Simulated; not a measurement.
## Geometry relaxation of CH3Cl2In

The run: geometry relaxation of CH3Cl2In. Method and program: RKS PBE0-D4/def2-SVP.

The input holds or restrains some coordinates. Figures and captions count atoms from 1; the log counts them from 0 in places.

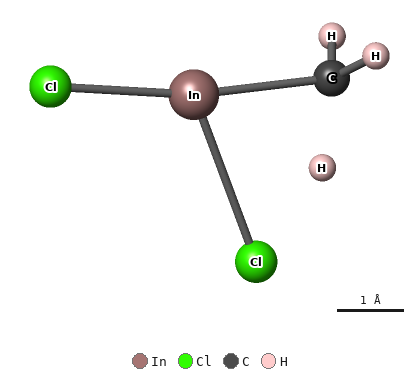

Figure 1. The structure as given in the input (ball-and-stick view, seen at a tilt). Sticks mark near contacts. Bond lengths as drawn: Cl–In 2.34 to 2.85 Å, C–H 1.08 Å and C–In 2.26 Å.

### Key numbers

```tsv
quantity	value
outcome	converged under the restraints of the input
total energy	−31287.5224 eV
mean-field energy	−31287.3780 eV
dispersion energy	−0.1444 eV
SCF solution under orbital rotations	stable
largest force (length of the vector) at the end, held atoms and coordinates included	3.278 eV/Å
dipole moment	4.69 D
hardware	4 threads of Arm Neoverse V1, 23 GiB of memory available, shared host
wall time	9 s (CPU time 31 s)
peak memory	0.21 GiB
```

### Input file
```yaml
crystal:
  periodic: [false, false, false]
  atoms:
    - {symbol: In, position_ang: [-0.717200, 0.862000, -0.523500]}
    - {symbol: Cl, position_ang: [-1.571800, -1.462100, 0.887300]}
    - {symbol: C, position_ang: [1.116500, -0.255700, 0.183500]}
    - {symbol: H, position_ang: [0.141200, -1.107100, 0.685400]}
    - {symbol: Cl, position_ang: [-2.367900, 2.228600, -1.459700]}
    - {symbol: H, position_ang: [1.705200, -0.600500, -0.659700]}
    - {symbol: H, position_ang: [1.694000, 0.334900, 0.886700]}
basis:
  gaussian: {orbitals: def2-SVP}
hamiltonian: {xc: pbe0, dispersion: d4}
relax: {f_tol: 0.04, max_steps: 150, escape_saddle: false, constraints: [{distance: [1, 3]}, {distance: [0, 1]}, {distance: [2, 3]}]}
```

Launched with:
```bash
dft run in.yaml --threads 4 --pin off --events-out ev --progress --plain --max-ram 9574MiB
```

### The program's output
```
Functional definition: PBE0
  name "PBE0"
  cite "Adamo & Barone, J. Chem. Phys. 110, 6158 (1999) doi:10.1063/1.478522"
  cite "Perdew, Burke & Ernzerhof, Phys. Rev. Lett. 77, 3865 (1996) doi:10.1103/PhysRevLett.77.3865"
  parent pbe
  parameter a = 0.25
  parameter kappa = 0.804
  parameter beta = 0.06672455060314922
  exchange = (1 - a)*pbe_x(kappa = kappa, mu = beta*pi^2/3) + a*exact_x
  correlation = pbe_c(beta = beta)
1037 factors; integrals over basis functions are off by at most 2.6e-4 eV
mean field evaluation 1: about -31280.4661 eV, gradient 4.8e1 eV
mean field evaluation 2: about -31269.1974 eV, gradient 7.1e1 eV
mean field evaluation 4: about -31287.1326 eV, gradient 6.6e0 eV
mean field evaluation 8: about -31287.2796 eV, gradient 1.5e-1 eV
mean field evaluation 16: about -31287.2797 eV, gradient 2.2e-5 eV
mean field -31287.27968593 eV, -1149.7863211781 hartree, gradient 2.2e-5 eV, S^2 0.000000; 0 other end points of the search recorded, 0 dependent functions left out
the calculation of the forces begins
reference -31287.27971767 eV, -1149.7863223445 hartree; 32, 32 occupied and 59, 59 virtual orbitals, 1037 factors
relax step   1: F+E_penalty+E_count = -31287.42456583 eV  Δ(F+E_penalty+E_count) = +0.000e0 eV  max|allowed force component| = 9.916e-1 eV/Å  Δτ_max = 0.0000 Å  (27 SCF iters, accepted)
  distance Cl 1 - H 3 held at 1.761010 Å   reaction = -9.1410e-1 eV/Å
  distance In 0 - Cl 1 held at 2.849937 Å   reaction = +1.3849e0 eV/Å
  distance C 2 - H 3 held at 1.388523 Å   reaction = +2.9005e0 eV/Å
these checks for a lower state are left out or cut short: starts, cluster_reference, orbital_swaps, neighbouring_geometries, increment
1037 factors; integrals over basis functions are off by at most 2.7e-4 eV
mean field -31287.31946182 eV, -1149.7877829151 hartree, gradient 6.7e-6 eV, S^2 0.000000; 0 other end points of the search recorded, 0 dependent functions left out
the calculation of the forces begins
reference -31287.31949358 eV, -1149.7877840821 hartree; 32, 32 occupied and 59, 59 virtual orbitals, 1037 factors
relax step   2: F+E_penalty+E_count = -31287.46228405 eV  Δ(F+E_penalty+E_count) = -3.772e-2 eV  max|allowed force component| = 6.856e-1 eV/Å  Δτ_max = 0.1594 Å  (31 SCF iters, accepted)
  distance Cl 1 - H 3 held at 1.761010 Å   reaction = -1.0085e0 eV/Å
  distance In 0 - Cl 1 held at 2.849937 Å   reaction = +1.2110e0 eV/Å
  distance C 2 - H 3 held at 1.388523 Å   reaction = +2.0234e0 eV/Å
these checks for a lower state are left out or cut short: starts, cluster_reference, orbital_swaps, neighbouring_geometries, increment
1037 factors; integrals over basis functions are off by at most 2.7e-4 eV
mean field -31287.37547635 eV, -1149.7898414111 hartree, gradient 9.5e-6 eV, S^2 0.000000; 0 other end points of the search recorded, 0 dependent functions left out
the calculation of the forces begins
reference -31287.37550815 eV, -1149.7898425797 hartree; 32, 32 occupied and 59, 59 virtual orbitals, 1037 factors
relax step   3: F+E_penalty+E_count = -31287.52012880 eV  Δ(F+E_penalty+E_count) = -5.784e-2 eV  max|allowed force component| = 2.088e-1 eV/Å  Δτ_max = 0.0693 Å  (31 SCF iters, accepted)
  distance Cl 1 - H 3 held at 1.761010 Å   reaction = -1.1175e0 eV/Å
  distance In 0 - Cl 1 held at 2.849937 Å   reaction = +1.3005e0 eV/Å
  distance C 2 - H 3 held at 1.388523 Å   reaction = +2.1904e0 eV/Å
these checks for a lower state are left out or cut short: starts, cluster_reference, orbital_swaps, neighbouring_geometries, increment
1037 factors; integrals over basis functions are off by at most 2.6e-4 eV
mean field evaluation 32: about -31287.3772 eV, gradient 5.4e-1 eV
mean field -31287.37764347 eV, -1149.7899210513 hartree, gradient 8.8e-6 eV, S^2 0.000000; 0 other end points of the search recorded, 0 dependent functions left out
the calculation of the forces begins
reference -31287.37767528 eV, -1149.7899222203 hartree; 32, 32 occupied and 59, 59 virtual orbitals, 1037 factors
relax step   4: F+E_penalty+E_count = -31287.52195880 eV  Δ(F+E_penalty+E_count) = -1.830e-3 eV  max|allowed force component| = 7.080e-2 eV/Å  Δτ_max = 0.0092 Å  (25 SCF iters, accepted)
  distance Cl 1 - H 3 held at 1.761010 Å   reaction = -1.0827e0 eV/Å
  distance In 0 - Cl 1 held at 2.849937 Å   reaction = +1.2998e0 eV/Å
  distance C 2 - H 3 held at 1.388523 Å   reaction = +2.2712e0 eV/Å
these checks for a lower state are left out or cut short: starts, cluster_reference, orbital_swaps, neighbouring_geometries, increment
1037 factors; integrals over basis functions are off by at most 2.6e-4 eV
mean field -31287.37798461 eV, -1149.7899335879 hartree, gradient 2.4e-5 eV, S^2 0.000000; 0 other end points of the search recorded, 0 dependent functions left out
the calculation of the forces begins
reference -31287.37801642 eV, -1149.7899347569 hartree; 32, 32 occupied and 59, 59 virtual orbitals, 1037 factors
relax step   5: F+E_penalty+E_count = -31287.52237517 eV  Δ(F+E_penalty+E_count) = -4.164e-4 eV  max|allowed force component| = 1.044e-2 eV/Å  Δτ_max = 0.0083 Å  (24 SCF iters, accepted)
  distance Cl 1 - H 3 held at 1.761010 Å   reaction = -1.0557e0 eV/Å
  distance In 0 - Cl 1 held at 2.849937 Å   reaction = +1.2906e0 eV/Å
  distance C 2 - H 3 held at 1.388523 Å   reaction = +2.3466e0 eV/Å
```

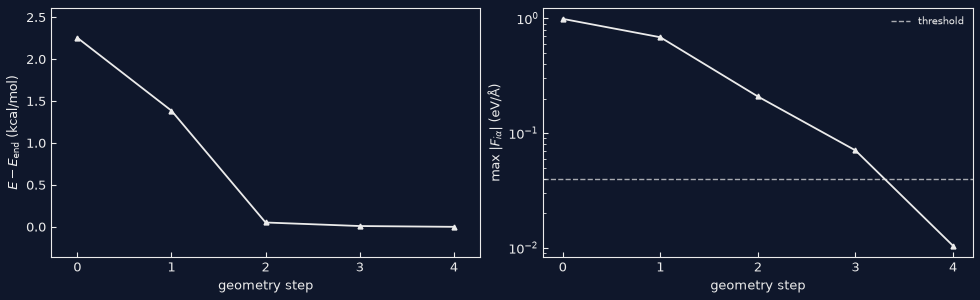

Figure 2. Progress of the restrained relaxation, step by step (the first geometry is step 0 here and step 1 in the log).

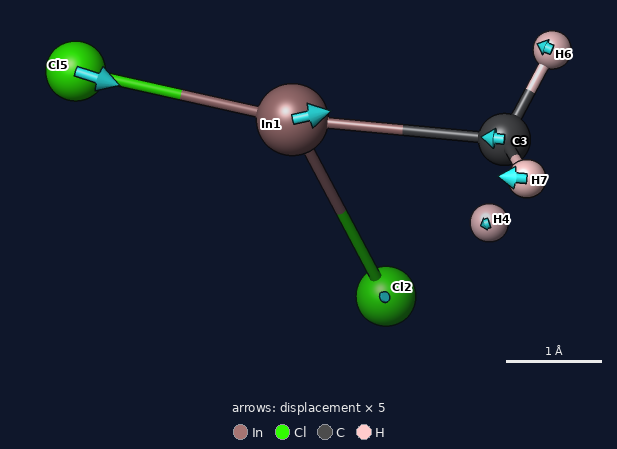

Figure 3. The starting structure with the displacements as teal arrows, magnified 5 times (ball-and-stick view, seen at a tilt). The two geometries are laid on each other by the best rigid fit. Over 4 geometry steps the energy falls by 2.26 kcal/mol. Largest force component: 0.99 eV/Å at the start, 0.01 eV/Å at the end. Cl5 moves most after the best rigid fit: 0.10 Å. By element the largest moves are Cl 0.10 Å, In 0.09 Å, H 0.06 Å, C 0.05 Å. Among the contacts that change: In1–C3 2.261 → 2.126 Å, In1–Cl5 2.339 → 2.317 Å, C3–H6 1.085 → 1.099 Å. Among the angles that change: Cl2–In1–Cl5 117.6° → 115.0°. (Atoms are counted from 1 in the order of the input.)

```
1037 factors; integrals over basis functions are off by at most 2.6e-4 eV
mean field -31287.37798461 eV, -1149.7899335879 hartree, gradient 2.4e-5 eV, S^2 0.000000; 1 other end points of the search recorded, 0 dependent functions left out
the calculation of the forces begins
reference -31287.37801642 eV, -1149.7899347569 hartree; 32, 32 occupied and 59, 59 virtual orbitals, 1037 factors
Total energy: -31287.52240698 eV, -1149.7952410120 hartree
Atom 0 at    -0.640824     0.820745    -0.522855 Å, force    -0.430324    -1.039119     0.639800 eV/Å
Atom 1 at    -1.589130    -1.467309     0.886989 Å, force    -0.600972     0.813155    -0.518157 eV/Å
Atom 2 at     1.072779    -0.232159     0.165620 Å, force    -1.616164    -1.463837     0.878666 eV/Å
Atom 3 at     0.121185    -1.098581     0.686942 Å, force     2.628180     1.684882    -0.999806 eV/Å
Atom 4 at    -2.295090     2.180402    -1.408003 Å, force    -0.000504     0.000687     0.000659 eV/Å
Atom 5 at     1.680257    -0.583778    -0.680571 Å, force     0.010445     0.000593    -0.000588 eV/Å
Atom 6 at     1.650823     0.380781     0.871878 Å, force     0.009340     0.003640    -0.000574 eV/Å
Dipole moment:     0.691004     0.591498    -0.354726 e Å
```

### Trajectory as extended XYZ (Å, eV, eV/Å), 5 frames, from step=1 to step=5
```
7
Properties=species:S:1:pos:R:3:forces:R:3 step=1 energy=-31287.42457
In   -0.7172    0.8620   -0.5235    0.4480  -1.5291   0.9074
Cl   -1.5718   -1.4621    0.8873   -0.6998   0.8449  -0.5255
C     1.1165   -0.2557    0.1835   -3.0289  -1.2894   0.7346
H     0.1412   -1.1071    0.6854    2.7193   1.8058  -1.0384
Cl   -2.3679    2.2286   -1.4597    0.1268  -0.1277   0.1021
H     1.7052   -0.6005   -0.6597    0.2305  -0.0898  -0.4909
H     1.6940    0.3349    0.8867    0.2040   0.3853   0.3107
7
Properties=species:S:1:pos:R:3:forces:R:3 step=2 energy=-31287.46228
In   -0.5920    0.7917   -0.4891   -1.1210  -0.5802   0.3226
Cl   -1.6166   -1.4787    0.8956   -0.3530   0.8582  -0.5310
C     1.0840   -0.2643    0.1857   -1.5694  -1.0062   0.6310
H     0.0889   -1.0957    0.6822    2.6928   1.2842  -0.7557
Cl   -2.2428    2.1498   -1.4001    0.0575  -0.0334   0.0334
H     1.6485   -0.5291   -0.7216    0.1556  -0.2306   0.2031
H     1.6301    0.4265    0.8473    0.1376  -0.2919   0.0966
7
Properties=species:S:1:pos:R:3:forces:R:3 step=3 energy=-31287.52013
In   -0.6407    0.8290   -0.5154   -0.4694  -1.0415   0.6198
Cl   -1.5906   -1.4632    0.8866   -0.6065   0.8066  -0.5058
C     1.0688   -0.2337    0.1673   -1.2841  -1.4189   0.8392
H     0.1224   -1.1060    0.6885    2.5902   1.7232  -1.0178
Cl   -2.3003    2.1771   -1.4162    0.0380  -0.0206   0.0233
H     1.6811   -0.5798   -0.6874   -0.1372   0.0682   0.1768
H     1.6593    0.3766    0.8765   -0.1310  -0.1171  -0.1355
7
Properties=species:S:1:pos:R:3:forces:R:3 step=4 energy=-31287.52196
In   -0.6417    0.8247   -0.5156   -0.4247  -1.0409   0.6259
Cl   -1.5921   -1.4662    0.8883   -0.5874   0.8216  -0.5168
C     1.0725   -0.2333    0.1668   -1.5033  -1.4218   0.8435
H     0.1181   -1.0990    0.6843    2.6369   1.6678  -0.9828
Cl   -2.2966    2.1761   -1.4132    0.0022   0.0017   0.0062
H     1.6818   -0.5792   -0.6845   -0.0623   0.0201   0.0708
H     1.6580    0.3770    0.8738   -0.0615  -0.0486  -0.0468
7
Properties=species:S:1:pos:R:3:forces:R:3 step=5 energy=-31287.52238
In   -0.6408    0.8207   -0.5229   -0.4303  -1.0391   0.6398
Cl   -1.5891   -1.4673    0.8870   -0.6010   0.8132  -0.5182
C     1.0728   -0.2322    0.1656   -1.6162  -1.4638   0.8787
H     0.1212   -1.0986    0.6869    2.6282   1.6849  -0.9998
Cl   -2.2951    2.1804   -1.4080   -0.0005   0.0007   0.0007
H     1.6803   -0.5838   -0.6806    0.0104   0.0006  -0.0006
H     1.6508    0.3808    0.8719    0.0093   0.0036  -0.0006
```

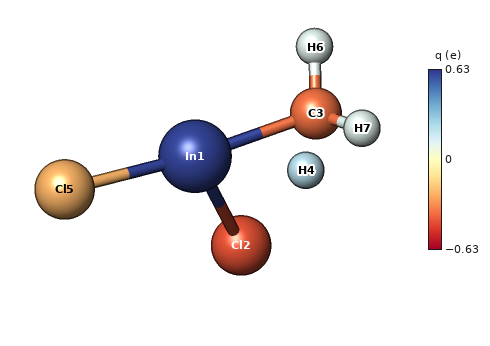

Figure 4. Mulliken charges, as the colour of each atom (ball-and-stick view, seen at a tilt; atoms are numbered from 1 in the order of the input). By element: In +0.60, Cl −0.43 to −0.23, C −0.36 and H +0.10 to +0.22 e.
